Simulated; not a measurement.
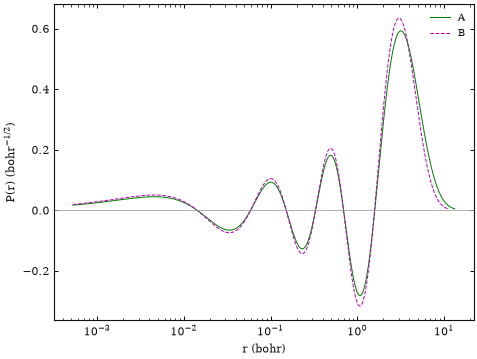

Two charge states of curium were computed: Cm in [Rn] 5f7 6d1 7s2 (high spin); Cm⁺ in [Rn] 5f7 7s2 (high spin). Computed with the in-house radial solver: scalar-relativistic Kohn-Sham, PBE, spin-polarised, spherical densities, point nucleus.

The plot shows P(r) = r R(r) of the 7s up orbital in both runs (large components where relativistic).

Assign A and B.

A is Cm in [Rn] 5f7 6d1 7s2 (high spin) (⟨r⟩ = 3.76 bohr, eigenvalue −4.80 eV); B is Cm⁺ in [Rn] 5f7 7s2 (high spin) (⟨r⟩ = 3.43 bohr, eigenvalue −10.7 eV). Fewer electrons screen less, so the orbital shrinks.

Time and hardware: of two timed runs behind this, the shorter needed 0.49 s of wall time and the longer 0.51 s, on one thread (processor not recorded).
